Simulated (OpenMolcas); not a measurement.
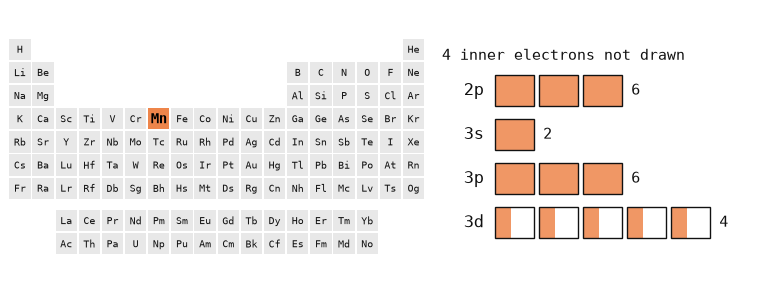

Fig. 1: Left, the place of manganese in the periodic table; right, the outer shells of the leading configuration of the lowest level: a box for each of the 2l + 1 orbitals, shaded by the share of the shell that is filled, with the electron count at the right.

# Multiconfigurational calculation for Mn³⁺

Mn³⁺, among 6 point charges of −1.5 e at 2.15 Å, octahedron (Oh), whose field is part of the energies. Computed at this level: state-averaged SS-CASPT2, IPEA shift 0.25, imaginary shift 0.1 hartree, closed shells 3s 3p correlated, active space 4 electrons in the shell 3d, basis ANO-RCC-VTZP, DKH2 scalar Hamiltonian, spin-orbit coupling by RASSI with atomic mean-field integrals (OpenMolcas).

## Input file
```
&GATEWAY
Coord
1

Mn 0.0 0.0 0.0
Basis=ANO-RCC-VTZP
Group=XYZ
NoMove
AngMom=0.0 0.0 0.0
AMFI
XField
3 Angstrom 0
2.150000 0.000000 0.000000 -1.500000
0.000000 2.150000 0.000000 -1.500000
0.000000 0.000000 2.150000 -1.500000
&SEWARD
&RASSCF
FileOrb=start.orb
Symmetry=1
Spin=5
nActEl=4 0 0
Inactive=3 6
Ras2=5 0
CIRoot=5 5 1
SDav=5
CIMx=300
Iter=120 100
PrWF=0.3
OrbListing=Nothing
MaxOrb=0
>>> COPY $Project.JobIph JOB001
&RASSCF
FileOrb=start.orb
Symmetry=1
Spin=3
nActEl=4 0 0
Inactive=3 6
Ras2=5 0
CIRoot=45 45 1
SDav=45
CIMx=300
Iter=120 100
PrWF=0.3
OrbListing=Nothing
MaxOrb=0
>>> COPY $Project.JobIph JOB002
&RASSCF
FileOrb=start.orb
Symmetry=1
Spin=1
nActEl=4 0 0
Inactive=3 6
Ras2=5 0
CIRoot=50 50 1
SDav=50
CIMx=300
Iter=120 100
PrWF=0.3
OrbListing=Nothing
MaxOrb=0
>>> COPY $Project.JobIph JOB003
&RASSI
NrOfJobIphs=3 5 45 50
1 2 3 4 5
1 2 3 4 5 6 7 8 9 10 11 12 13 14 15 16 17 18 19 20 21 22 23 24 25 26 27
28 29 30 31 32 33 34 35 36 37 38 39 40 41 42 43 44 45
1 2 3 4 5 6 7 8 9 10 11 12 13 14 15 16 17 18 19 20 21 22 23 24 25 26 27
28 29 30 31 32 33 34 35 36 37 38 39 40 41 42 43 44 45 46 47 48 49 50
IphNames
JOB001
JOB002
JOB003
EJob
SpinOrbit
DIPRint=1.0
SOCoupling=1000.0
Subsets=2
Property=9
'ANGMOM' 1 'ANGMOM' 2 'ANGMOM' 3 'MLTPL  1' 1 'MLTPL  1' 2 'MLTPL  1' 3
'AMFI' 1 'AMFI' 2 'AMFI' 3
SOProperty=3
'ANGMOM' 1 'ANGMOM' 2 'ANGMOM' 3
>>> COPY JOB001 $Project.JobIph
&CASPT2
Multistate=5 1 2 3 4 5
NoMult
Frozen=2 3
IPEA=0.25
Imaginary=0.1
MaxIter=60
WThr=0.0 0.3 0.05
PrWF=0.5
NoMix
>>> COPY JOB002 $Project.JobIph
&CASPT2
Multistate=45 1 2 3 4 5 6 7 8 9 10 11 12 13 14 15 16 17 18 19 20 21 22
23 24 25 26 27 28 29 30 31 32 33 34 35 36 37 38 39 40 41 42 43 44 45
NoMult
Frozen=2 3
IPEA=0.25
Imaginary=0.1
MaxIter=60
WThr=0.0 0.3 0.05
PrWF=0.5
NoMix
>>> COPY JOB003 $Project.JobIph
&CASPT2
Multistate=50 1 2 3 4 5 6 7 8 9 10 11 12 13 14 15 16 17 18 19 20 21 22
23 24 25 26 27 28 29 30 31 32 33 34 35 36 37 38 39 40 41 42 43 44 45 46
47 48 49 50
NoMult
Frozen=2 3
IPEA=0.25
Imaginary=0.1
MaxIter=60
WThr=0.0 0.3 0.05
PrWF=0.5
NoMix
```

The file start.orb holds starting orbitals from an earlier step. A driver script formed the levels outside the program, from RASSI's spin-orbit matrix and the CASPT2 energies (for multi-state variants, the effective Hamiltonian), averaged over the components of each term or state. The log and the time are those of the CASPT2 step.

Hardware: 1 thread of Arm Neoverse V1, 24 GiB of memory available, shared host.

Command:
```bash
OMP_NUM_THREADS=1 MOLCAS_MEM=1689 MOLCAS_PROJECT=a pymolcas a.inp > a.log  # once for each step of the input, in one work folder
```

## Output (extracts)
```
--- CASPT2 ---
Orbital specifications:
      -----------------------

      Symmetry species                           1   2
                                                ag  au
      Frozen orbitals                            2   3
      Inactive orbitals                          1   3
      Active orbitals                            5   0
      Secondary orbitals                        22  23
      Deleted orbitals                           0   0
      Number of basis functions                 30  29
Type of calculation                        SS-CASPT2
      Fock operator                              state-specific
      IPEA shift                                 0.25
      Real shift                                 0.00
      Imaginary shift                            0.10
      The input orbitals will be transformed to quasi-canonical
Reference energy:       -1162.0606506596
      E2 (Non-variational):      -0.3683097868
      Shift correction:          -0.0000703083
      E2 (Variational):          -0.3683800951
      Total energy:           -1162.4290307547
      Residual norm:              0.0000001584
      Reference weight:           0.95634
      Contributions to the CASPT2 correlation energy
      Active & Virtual Only:         -0.0445377685
      One Inactive Excited:          -0.1855661676
      Two Inactive Excited:          -0.1382058507
Reference energy:       -1162.0606506596
      E2 (Non-variational):      -0.3683648648
      Shift correction:          -0.0000703836
      E2 (Variational):          -0.3684352484
      Total energy:           -1162.4290859080
      Residual norm:              0.0000001580
      Reference weight:           0.95632
      Contributions to the CASPT2 correlation energy
      Active & Virtual Only:         -0.0445374501
      One Inactive Excited:          -0.1856236100
      Two Inactive Excited:          -0.1382038046
::    CASPT2 Root  1     Total energy:  -1162.42903075
::    CASPT2 Root  2     Total energy:  -1162.42908591
::    CASPT2 Root  3     Total energy:  -1162.42129357
::    CASPT2 Root  4     Total energy:  -1162.42130312
::    CASPT2 Root  5     Total energy:  -1162.42051356
--- CASPT2 ---
Orbital specifications:
      -----------------------

      Symmetry species                           1   2
                                                ag  au
      Frozen orbitals                            2   3
      Inactive orbitals                          1   3
      Active orbitals                            5   0
      Secondary orbitals                        22  23
      Deleted orbitals                           0   0
      Number of basis functions                 30  29
Type of calculation                        SS-CASPT2
      Fock operator                              state-specific
      IPEA shift                                 0.25
      Real shift                                 0.00
      Imaginary shift                            0.10
      The input orbitals will be transformed to quasi-canonical
Reference energy:       -1161.9564385334
      E2 (Non-variational):      -0.3759094164
      Shift correction:          -0.0000812968
      E2 (Variational):          -0.3759907131
      Total energy:           -1162.3324292465
      Residual norm:              0.0000006805
      Reference weight:           0.95476
      Contributions to the CASPT2 correlation energy
      Active & Virtual Only:         -0.0489637053
      One Inactive Excited:          -0.1925245445
      Two Inactive Excited:          -0.1344211665
Reference energy:       -1161.9564385334
      E2 (Non-variational):      -0.3759635955
      Shift correction:          -0.0000821018
      E2 (Variational):          -0.3760456973
      Total energy:           -1162.3324842307
      Residual norm:              0.0000006889
      Reference weight:           0.95470
      Contributions to the CASPT2 correlation energy
      Active & Virtual Only:         -0.0490003025
      One Inactive Excited:          -0.1925413802
      Two Inactive Excited:          -0.1344219129
::    CASPT2 Root  1     Total energy:  -1162.33242925
::    CASPT2 Root  2     Total energy:  -1162.33248423
::    CASPT2 Root  3     Total energy:  -1162.33248414
::    CASPT2 Root  4     Total energy:  -1162.33111184
::    CASPT2 Root  5     Total energy:  -1162.33077665
::    CASPT2 Root  6     Total energy:  -1162.32749514
::    CASPT2 Root  7     Total energy:  -1162.32748070
::    CASPT2 Root  8     Total energy:  -1162.32750252
::    CASPT2 Root  9     Total energy:  -1162.32868950
::    CASPT2 Root 10     Total energy:  -1162.32868940
::    CASPT2 Root 11     Total energy:  -1162.32866903
::    CASPT2 Root 12     Total energy:  -1162.32431596
::    CASPT2 Root 13     Total energy:  -1162.32454919
::    CASPT2 Root 14     Total energy:  -1162.32456520
::    CASPT2 Root 15     Total energy:  -1162.32381209
::    CASPT2 Root 16     Total energy:  -1162.31928177
::    CASPT2 Root 17     Total energy:  -1162.31927546
::    CASPT2 Root 18     Total energy:  -1162.31901503
::    CASPT2 Root 19     Total energy:  -1162.31317050
::    CASPT2 Root 20     Total energy:  -1162.30748855
::    CASPT2 Root 21     Total energy:  -1162.30748277
::    CASPT2 Root 22     Total energy:  -1162.30747147
::    CASPT2 Root 23     Total energy:  -1162.30808085
::    CASPT2 Root 24     Total energy:  -1162.30808157
::    CASPT2 Root 25     Total energy:  -1162.30808837
::    CASPT2 Root 26     Total energy:  -1162.30792588
::    CASPT2 Root 27     Total energy:  -1162.30800833
::    CASPT2 Root 28     Total energy:  -1162.30082291
::    CASPT2 Root 29     Total energy:  -1162.30086451
::    CASPT2 Root 30     Total energy:  -1162.30085919
--- CASPT2 ---
Orbital specifications:
      -----------------------

      Symmetry species                           1   2
                                                ag  au
      Frozen orbitals                            2   3
      Inactive orbitals                          1   3
      Active orbitals                            5   0
      Secondary orbitals                        22  23
      Deleted orbitals                           0   0
      Number of basis functions                 30  29
Type of calculation                        SS-CASPT2
      Fock operator                              state-specific
      IPEA shift                                 0.25
      Real shift                                 0.00
      Imaginary shift                            0.10
      The input orbitals will be transformed to quasi-canonical
Reference energy:       -1161.9040007122
      E2 (Non-variational):      -0.3808718364
      Shift correction:          -0.0000839105
      E2 (Variational):          -0.3809557468
      Total energy:           -1162.2849564590
      Residual norm:              0.0000005395
      Reference weight:           0.95380
      Contributions to the CASPT2 correlation energy
      Active & Virtual Only:         -0.0502373523
      One Inactive Excited:          -0.1993503140
      Two Inactive Excited:          -0.1312841701
Reference energy:       -1161.9040007122
      E2 (Non-variational):      -0.3809022012
      Shift correction:          -0.0000839468
      E2 (Variational):          -0.3809861480
      Total energy:           -1162.2849868602
      Residual norm:              0.0000005400
      Reference weight:           0.95379
      Contributions to the CASPT2 correlation energy
      Active & Virtual Only:         -0.0502459506
      One Inactive Excited:          -0.1993643125
      Two Inactive Excited:          -0.1312919380
::    CASPT2 Root  1     Total energy:  -1162.28495646
::    CASPT2 Root  2     Total energy:  -1162.28498686
::    CASPT2 Root  3     Total energy:  -1162.28470591
::    CASPT2 Root  4     Total energy:  -1162.28449610
::    CASPT2 Root  5     Total energy:  -1162.28422995
::    CASPT2 Root  6     Total energy:  -1162.28313842
::    CASPT2 Root  7     Total energy:  -1162.28433055
::    CASPT2 Root  8     Total energy:  -1162.28463049
::    CASPT2 Root  9     Total energy:  -1162.28424395
::    CASPT2 Root 10     Total energy:  -1162.28270021
::    CASPT2 Root 11     Total energy:  -1162.28147469
::    CASPT2 Root 12     Total energy:  -1162.28094360
::    CASPT2 Root 13     Total energy:  -1162.28077895
::    CASPT2 Root 14     Total energy:  -1162.27650860
::    CASPT2 Root 15     Total energy:  -1162.27656440
::    CASPT2 Root 16     Total energy:  -1162.27639764
::    CASPT2 Root 17     Total energy:  -1162.27552039
::    CASPT2 Root 18     Total energy:  -1162.27559031
::    CASPT2 Root 19     Total energy:  -1162.26532063
::    CASPT2 Root 20     Total energy:  -1162.26503085
::    CASPT2 Root 21     Total energy:  -1162.26395892
::    CASPT2 Root 22     Total energy:  -1162.26481076
::    CASPT2 Root 23     Total energy:  -1162.26063491
::    CASPT2 Root 24     Total energy:  -1162.24788467
::    CASPT2 Root 25     Total energy:  -1162.24794079
::    CASPT2 Root 26     Total energy:  -1162.23643338
::    CASPT2 Root 27     Total energy:  -1162.23679218
::    CASPT2 Root 28     Total energy:  -1162.23667046
::    CASPT2 Root 29     Total energy:  -1162.21696691
::    CASPT2 Root 30     Total energy:  -1162.21696766
```

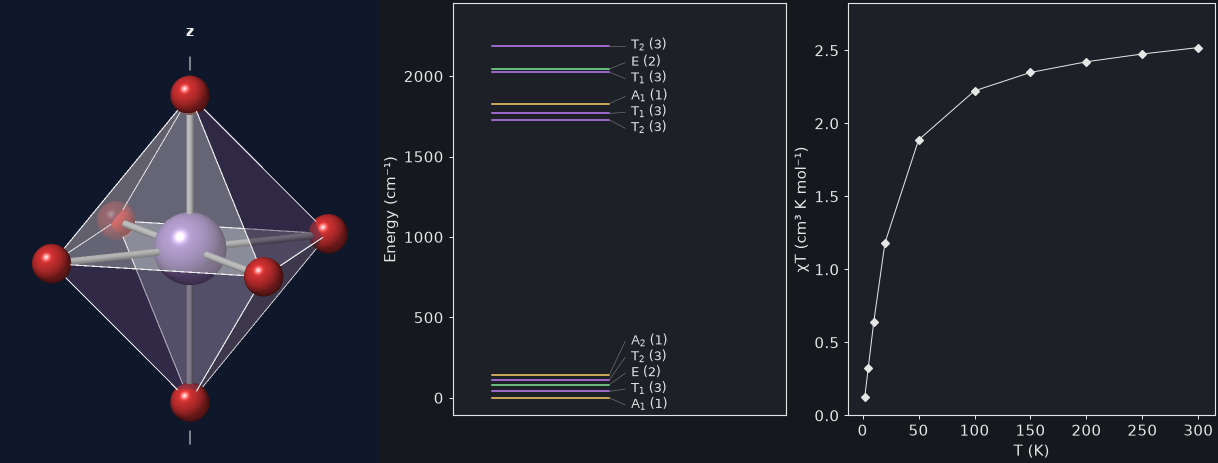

Fig. 2: Mn³⁺ (3d⁴) among 6 point charges of −1.5 e at 2.15 Å, arranged as: octahedron (Oh), with its levels and susceptibility. Labels give the representation in O, Td, D4 or D3 as the site allows (double group for half-integer spin) where it could be assigned and, in brackets, the degeneracy; spin-free states, where drawn, share the zero of the spin-orbit levels. Powder susceptibility by Van Vleck's formula. The ground level is A₁, non-degenerate, 100 % from states of spin multiplicity 5. The next level lies at 40 cm⁻¹ (T₁). χT is 0.129 cm³ K mol⁻¹ at 2 K and 2.52 at 300 K, an effective moment of 4.49 μB.

## Results in brief

| quantity | value |
| --- | --- |
| outcome | converged; degenerate states are split by up to 299 cm⁻¹ |
| energy of the lowest spin-free term | −1162.42906 hartree |
| energy of the lowest spin-orbit level | −1162.42977 hartree |
| CASPT2 correlation energy | −0.3684 hartree |
| largest spread among components of a term | 298.9 cm⁻¹ |
| lowest reference weight | 0.940 |
| wall time | 14 s |

## Remarks

The components of ¹T1, which symmetry makes degenerate, are split by 299 cm⁻¹ in CASPT2, and those of 15 more by over 50 cm⁻¹. This is an artefact; the levels of such states rest on averages and are uncertain by about as much. Limits: orbital doublet at a regular site, Jahn-Teller distortion not allowed for; point charges lack covalency, field too small at true ligand charges; small active space favours high spin, ground spin may be wrong.
